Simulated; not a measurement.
Run report: C5H12N2Sn, single-point calculation

System: C5H12N2Sn, multiplicity 5, SMILES CC1=[N+](C)[Sn-]([CH3])[N]1C.
Method: UKS SVWN5/def2-mTZVPP.

Some settings of this run were made unusual or wrong on purpose. The geometry comes from this level: PBE0-D4/def2-TZVP. Figures and captions count atoms from 1; the log counts them from 0 in places.

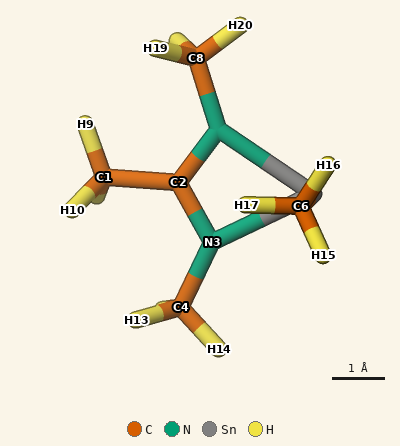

Figure 1. The structure as given in the input (stick view, seen at a tilt; atoms are numbered from 1 in the order of the input). Sticks mark near contacts.

**Input file**
```yaml
crystal:
  periodic: [false, false, false]
  atoms:
    - {symbol: C, position_ang: [1.960284, -0.251589, -0.446842]}
    - {symbol: C, position_ang: [0.520420, -0.375381, -0.068930]}
    - {symbol: N, position_ang: [-0.436573, -0.569849, -0.958874]}
    - {symbol: C, position_ang: [-0.189664, -0.718149, -2.361956]}
    - {symbol: Sn, position_ang: [-2.027844, -0.794366, 0.573312]}
    - {symbol: C, position_ang: [-2.595476, 1.324861, 0.458589]}
    - {symbol: N, position_ang: [0.060364, -0.318562, 1.166855]}
    - {symbol: C, position_ang: [0.877641, -0.139104, 2.330767]}
    - {symbol: H, position_ang: [2.590855, -0.049061, 0.416493]}
    - {symbol: H, position_ang: [2.090685, 0.553655, -1.173654]}
    - {symbol: H, position_ang: [2.303803, -1.174049, -0.922661]}
    - {symbol: H, position_ang: [0.442300, -1.585229, -2.597335]}
    - {symbol: H, position_ang: [0.286579, 0.168571, -2.800238]}
    - {symbol: H, position_ang: [-1.139124, -0.861490, -2.879744]}
    - {symbol: H, position_ang: [-3.388972, 1.463861, -0.281098]}
    - {symbol: H, position_ang: [-2.979793, 1.664885, 1.424460]}
    - {symbol: H, position_ang: [-1.735057, 1.935427, 0.180218]}
    - {symbol: H, position_ang: [1.630320, -0.928304, 2.453860]}
    - {symbol: H, position_ang: [1.396581, 0.827634, 2.336354]}
    - {symbol: H, position_ang: [0.241073, -0.164260, 3.216624]}
basis:
  gaussian: {orbitals: def2-mTZVPP, point_charges: [{charge: 1.00, position_ang: [6.874, 0.052, -0.181]}]}
magnetization: {spin_polarized: true, initial_magnetization: 4}
hamiltonian: {xc: {name: SVWN5}}
scf: {lower_state_search: full}
output: {forces: true}
```

Command:
```bash
dft run in.yaml --threads 5 --pin off --events-out ev --progress --plain --max-ram 66560MiB --backend cpu
```

**The program's output**
```
Functional definition: SVWN5
  name "SVWN5"
  cite "Dirac, Proc. Camb. Phil. Soc. 26, 376 (1930) doi:10.1017/S0305004100016108"
  cite "Slater, Phys. Rev. 81, 385 (1951) doi:10.1103/PhysRev.81.385"
  cite "Vosko, Wilk & Nusair, Can. J. Phys. 58, 1200 (1980) doi:10.1139/p80-159"
  exchange = slater_x
  correlation = vwn5_c
2301 factors; their error is unknown
mean field evaluation 1: about -14075.0469 eV, gradient 8.0e1 eV
mean field evaluation 2: about -13892.3057 eV, gradient 1.8e2 eV
mean field evaluation 4: about -14097.5097 eV, gradient 3.7e1 eV
mean field evaluation 8: about -14105.3169 eV, gradient 2.0e0 eV
mean field evaluation 16: about -14105.2841 eV, gradient 4.0e-2 eV
mean field evaluation 32: about -14102.3143 eV, gradient 1.3e1 eV
mean field evaluation 64: about -14072.4144 eV, gradient 6.3e1 eV
mean field evaluation 96: about -13891.4716 eV, gradient 1.9e2 eV
mean field evaluation 128: about -14105.3301 eV, gradient 1.9e-1 eV
mean field evaluation 160: about -14105.2841 eV, gradient 6.3e-3 eV
mean field evaluation 192: about -14105.2841 eV, gradient 6.9e-5 eV
mean field evaluation 224: about -13936.7066 eV, gradient 1.5e2 eV
mean field evaluation 256: about -14105.1859 eV, gradient 5.1e0 eV
mean field evaluation 288: about -14105.2838 eV, gradient 2.3e-1 eV
mean field evaluation 320: about -14105.2841 eV, gradient 4.3e-4 eV
mean field -14105.28406439 eV, -518.3596284614 hartree, gradient 9.8e-6 eV, S^2 6.004217; 12 other end points of the search recorded, 0 dependent functions left out
the calculation of the forces begins
reference -14105.28411706 eV, -518.3596303969 hartree; 41, 37 occupied and 198, 202 virtual orbitals, 2301 factors
Total energy: -14105.28411706 eV, -518.3596303969 hartree
Atom 0 at     1.960284    -0.251589    -0.446842 Å, force    -1.179290    -0.062935     0.041150 eV/Å
Atom 1 at     0.520420    -0.375381    -0.068930 Å, force     5.627272     1.280952    -1.076523 eV/Å
Atom 2 at    -0.436573    -0.569849    -0.958874 Å, force    -1.624951    -0.938302    -2.522714 eV/Å
Atom 3 at    -0.189664    -0.718149    -2.361956 Å, force    -0.614753     0.037159     1.157622 eV/Å
Atom 4 at    -2.027844    -0.794366     0.573312 Å, force    -1.637011     0.150754     0.378826 eV/Å
Atom 5 at    -2.595476     1.324861     0.458589 Å, force    -0.988269     0.516382     0.176458 eV/Å
Atom 6 at     0.060364    -0.318562     1.166855 Å, force    -0.416308    -0.223604     3.364900 eV/Å
Atom 7 at     0.877641    -0.139104     2.330767 Å, force    -1.271255    -0.319884    -0.917454 eV/Å
Atom 8 at     2.590855    -0.049061     0.416493 Å, force     0.194851     0.100102     0.444346 eV/Å
Atom 9 at     2.090685     0.553655    -1.173654 Å, force     0.382376     0.422331    -0.425438 eV/Å
Atom 10 at     2.303803    -1.174049    -0.922661 Å, force     0.515558    -0.535479    -0.350345 eV/Å
Atom 11 at     0.442300    -1.585229    -2.597335 Å, force     0.362488    -0.278336     0.029875 eV/Å
Atom 12 at     0.286579     0.168571    -2.800238 Å, force     0.294903     0.349207    -0.001709 eV/Å
Atom 13 at    -1.139124    -0.861490    -2.879744 Å, force    -0.424731    -0.080226    -0.084969 eV/Å
Atom 14 at    -3.388972     1.463861    -0.281098 Å, force    -0.110597    -0.136387    -0.210954 eV/Å
Atom 15 at    -2.979793     1.664885     1.424460 Å, force     0.002801    -0.081506     0.259283 eV/Å
Atom 16 at    -1.735057     1.935427     0.180218 Å, force     0.549052    -0.235758    -0.106239 eV/Å
Atom 17 at     1.630320    -0.928304     2.453860 Å, force     0.430521    -0.348704    -0.162572 eV/Å
Atom 18 at     1.396581     0.827634     2.336354 Å, force     0.283586     0.430839    -0.253545 eV/Å
Atom 19 at     0.241073    -0.164260     3.216624 Å, force    -0.350177    -0.041782     0.268402 eV/Å
Dipole moment:     0.234777     0.182931    -0.169654 e Å
```

**What the run reported**

```tsv
quantity	value
outcome	converged
total energy	−14105.2841 eV
⟨S²⟩	6.004
SCF solution under orbital rotations	stable
largest force (length of the vector)	5.871 eV/Å
dipole moment	1.65 D
hardware	5 CPU threads, shared host
wall time	44 s (CPU time 80 s)
peak memory	1.1 GiB
```

**Diagnosis**

A setting was made wrong on purpose: spin. The program still converged, but the numbers can't be taken as results for the intended system.

Hardware: 5 threads of AMD EPYC 7R13. The machine was shared, and the program was a development build.
